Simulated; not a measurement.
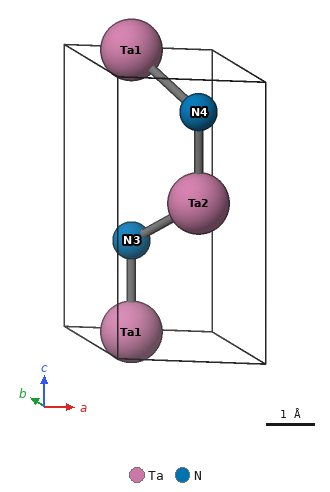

**Figure 1.** The structure (ball-and-stick view of the cell of the calculation, seen slightly off an axis; atoms are numbered from 1 in the order of the input). Near neighbours in the crystal (not all of them lie inside the picture): Ta has 4 N at 1.98 to 2.11 Å; N has 4 Ta at 1.98 to 2.11 Å.

**Single-point calculation, with input and output: TaN**

- system: TaN (P6₃mc, 4 atoms in the cell)
- method: DFT, PBE, plane waves, PAW, no spin polarisation

The structure derives from an entry of the Crystallography Open Database. Figures and captions count atoms from 1; the log counts them from 0 in places.

Input
```yaml
crystal:
  lattice:
    - [3.1519948682, 0.0, 0.0]
    - [-1.5759974341, 2.7297076284, 0.0]
    - [0.0, 0.0, 6.1042941299]
  atoms:
    - { symbol: Ta, position: [0.3333333333, 0.6666666667, 0.025520644] }
    - { symbol: Ta, position: [0.6666666667, 0.3333333333, 0.525520644] }
    - { symbol: "N", position: [0.3333333333, 0.6666666667, 0.349479356] }
    - { symbol: "N", position: [0.6666666667, 0.3333333333, 0.849479356] }
basis:
  ecutwfc: 420
kpoints:
  mp_grid: { grid: [18, 18, 8], shift: [0.5, 0.5, 0.5] }
hamiltonian:
  xc: pbe
scf:
  occupations: { method: gaussian, width: 0.1 }
output:
  forces: true
  eigenvalues: true
  stress: true
```

Machine: 2 threads of AMD EPYC (Zen 5), 64 GiB of memory available, shared host.

Launch command:
```bash
dft run input.yaml --threads 2 --pin off --max-ram 5120MiB --backend cpu --events-out ev --progress --plain --runs-dir out
```

What the program printed
```
Warning: crystal.symmetry: narrowed to the stabiliser of the k-point mesh — unitary ops 12 → 4; excluded 8 operations that carry a point of the 18×18×8 mesh (shift [0.5, 0.5, 0.5]) off the mesh (the run samples exactly the mesh kpoints.mp_grid names, as under crystal.symmetry.detect: false, and its converged state has the mesh's symmetry, not the crystal's; ε∞, the Born charges and the force constants of a linear response (`dielectric:` by the response, `phonons.method: dfpt`) are averaged over those of the crystal's operations that the state keeps within a tolerance, where `mesh_tensors`, `unaveraged_element` or `gamma_mean_max_change_ev_ang2` stands beside them; a row that `dielectric.field_direction` solves alone is averaged likewise, with nothing beside; a Γ-centred mesh of equal divisions is mapped onto itself by every operation and keeps the whole group, as does a half-shifted one under kpoints.further_shifts: images)
Engine: dft, x86_64-unknown-linux-gnu
Pseudopotentials: kind: paw
Pseudopotential: Ta, paw, valence charge 13, recommended cutoff 420 eV (normal), Ta.paw
Pseudopotential: N, paw, valence charge 5, recommended cutoff 420 eV (normal), N.paw
Functional definition: PBE
  parameter kappa = 0.804
  parameter beta = 0.06672455060314922
  exchange = pbe_x(kappa = kappa, mu = beta*pi^2/3)
  correlation = pbe_c(beta = beta)
Crystal: 4 atoms, lattice volume = 52.521 Å³
Basis set: ecut = 420 eV, 1029 PW (Γ), exchange–correlation on 48×48×90 points (8 copies of the dense FFT grid, shifted against one another)
Bands: 22, of which v1, the nominal top of the filled ones, is band 18 counted from 1 (17 counted from 0)
Symmetry: 4 space group operations
k-points: 360 of 2592 (time reversal used)
Non-local potential: Ta, projectors of the file, l = 0: 3, l = 1: 2, l = 2: 2, l = 3: 1
Non-local potential: N, projectors of the file, l = 0: 2, l = 1: 2, l = 2: 1
PAW form: soft (Blöchl's): semilocal exchange-correlation on the pseudo side does not see the compensation charge
PAW one-centre angular grid: Ta, 590 points (default); XC on 64 Gauss nodes
PAW one-centre angular grid: N, 110 points (default); XC on 64 Gauss nodes
Initial density: superposition of atomic densities (neutral atoms: chi_scale 0, normalization atom), corrected by the library's trained network
Initial wavefunctions: pseudopotential atomic-orbital guess
Functional: x = pbe(κ = 0.804, μ = 0.2195149727645171), c = pbe(β = 0.06672455060314922)
SCF iter   1: F=—  HF=-20635.550752 eV  |F-HF|=—  |Δ(HF+E_count)|=         —  Δρ=8.53e-3  dr2=2.55e-2  ethr=1.77e-3  ⟨swp⟩=5.1  Hψ=35492  notcnv=0
preconditioner: auto → Kerker (q_TF=auto, 2.562 Å⁻¹)  [metal: Δε(μ)=0.002 eV  Ē_g=8.444 eV  σ=0.100 eV  W_gap=0.01  n_scr=22 (ndim 8)  ℏωp=22.9 eV  f_vac=0.000  D(μ)=0.87/eV (n_scr^D=2)]
SCF iter   2: F=—  HF=-20635.549012 eV  |F-HF|=—  |Δ(HF+E_count)|=   1.74e-3  Δρ=4.50e-3  dr2=5.69e-3  ethr=7.09e-5  ⟨swp⟩=1.0  Hψ=10800  notcnv=0
SCF iter   3: F=—  HF=-20635.549225 eV  |F-HF|=—  |Δ(HF+E_count)|=   2.13e-4  Δρ=1.68e-3  dr2=1.33e-3  ethr=1.58e-5  ⟨swp⟩=2.7  Hψ=11419  notcnv=0
SCF iter   4: F=—  HF=-20635.549137 eV  |F-HF|=—  |Δ(HF+E_count)|=   8.86e-5  Δρ=3.64e-4  dr2=3.67e-5  ethr=3.70e-6  ⟨swp⟩=2.0  Hψ=10586  notcnv=0
SCF iter   5: F=—  HF=-20635.549146 eV  |F-HF|=—  |Δ(HF+E_count)|=   8.94e-6  Δρ=4.57e-5  dr2=9.79e-7  ethr=1.02e-7  ⟨swp⟩=2.6  Hψ=12487  notcnv=0
SCF iter   6: F=-20635.549146 eV  HF=-20635.549146 eV  |F-HF|=1.43e-8  |Δ(HF+E_count)|=   5.87e-7  Δρ=1.11e-5  dr2=8.00e-8  ethr=2.78e-10  ⟨swp⟩=6.0  Hψ=35160  notcnv=0
SCF 1 converged in 6 iterations: F = -20635.549146 eV  dr2 = 8.00e-8
  greatest PAW one-centre occupation: 0.999 electrons in one spin orbital (limit 2), on the Ta atom at site 1 (counted from 0), in its partial waves of l = 0
```

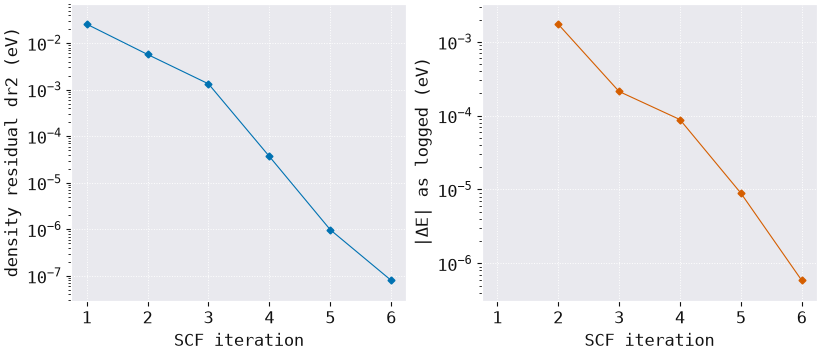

**Figure 2.** Convergence of the self-consistent field: density residual dr2 and size of the energy change against the SCF iteration. The residual falls at every step.

```
SCF converged after 6 iterations
Free energy (F): -20635.549146 eV
Harris-Foulkes:  -20635.549146 eV  (|F-HF|=1.43e-8)
Internal energy: -20635.544794 eV  (E = F + TS)
E sigma→0 (E₀):  -20635.546970 eV
Entropy (-TS):   -0.004352 eV (-1.088 meV/atom)
Fermi energy:    16.285949 eV
--- Per-component energies (eV) ---
  E_band       = -247.334028
  E_kinetic    = 992.461954
  E_local      = -1656.136170  (includes V_loc(G=0)·N_el)
  E_nonlocal   = 120.509444
  E_hartree    = 560.303813
  E_xc         = -556.429862
  E_vxc        = -559.980395  (∫ρ·V_xc dr)
  E_paw        = -17048.140571  (= ΣΔE_a)
  E_vpaw       = -264.791691  (= ΣTr[D̂ρ^β])
  E_aug_tail   = 0.000467  (compensation charges beyond the density's cutoff)
  E_ewald      = -3048.113869
  E_smearing   = -0.004352  (= −TS)
  E_closure    = 0.000000  (closes the sum)
  Σ components = -20635.549146   (vs F -20635.549146, Δ=0.00e0)
--- Forces (eV/Å), atoms counted from 1 ---
  atom   1  Ta    -0.00004142     0.00002391    -0.00182005
  atom   2  Ta     0.00004142    -0.00002391    -0.00182005
  atom   3  N     -0.00031797     0.00018358     0.00190000
  atom   4  N      0.00031797    -0.00018358     0.00190000
  max |Σ_I F_I| component: 1.60e-4 eV/Å
--- Stress (GPa, compression-positive) ---
       -0.000258      -0.000299      -0.000000
       -0.000299      -0.000603      -0.000000
       -0.000000      -0.000000      -0.029190
  P = ⅓ Tr σ = -0.0100 GPa (-0.100 kbar)
--- Band table (eV; the first three rows and the last of 360) ---
  k-point 0: bands = ["-52.3995", "-52.3899", "-19.2831", "-18.9626", "-18.7235", "-18.7146", "-18.6966", "-18.6867", "-0.6039", "0.8650", "9.0494", "9.3793", "10.8656", "10.9681", "11.7521", "11.8235", "15.5467", "15.6042", "16.3454", "16.4608", "18.3916", "18.4162"]
  k-point 1: bands = ["-52.3988", "-52.3907", "-19.2595", "-18.9879", "-18.7214", "-18.7125", "-18.6985", "-18.6888", "-0.4955", "0.7508", "8.9971", "9.2860", "10.9308", "11.0213", "11.6770", "11.7427", "15.8004", "15.8270", "16.4644", "16.5738", "18.1174", "18.1530"]
  k-point 2: bands = ["-52.3974", "-52.3920", "-19.2157", "-19.0343", "-18.7175", "-18.7086", "-18.7020", "-18.6927", "-0.2936", "0.5402", "8.9447", "9.1458", "11.0479", "11.1237", "11.5419", "11.6024", "16.1152", "16.2260", "16.6949", "16.7899", "17.7622", "17.8079"]
  k-point 359: bands = ["-52.3657", "-52.3650", "-19.2555", "-19.2473", "-19.0184", "-18.9994", "-18.8224", "-18.8136", "0.7744", "0.8728", "9.0473", "9.0969", "10.7520", "10.9738", "11.3633", "11.7158", "15.1735", "15.4960", "17.5986", "17.8845", "19.4587", "19.5290"]
```

Key numbers

```csv
quantity,value
outcome,converged
space group (tolerance 0.01 Å),P6₃mc (186)
electrons treated,36
free energy,−20635.5491 eV
Fermi energy,16.286 eV
gap on the k-point mesh,none (metallic)
pressure,−0.01 GPa
largest force (length of the vector),0.002 eV/Å
wall time,4.4 s (CPU time 8.6 s)
peak memory,0.7 GiB
```

Notes

Settings chosen away from the usual ones: kpoints.mp_grid.shift set to [0.5, 0.5, 0.5]. The program warns: the k-point mesh lowers the symmetry that the run can use. Spin–orbit coupling is left out, which matters for Ta.
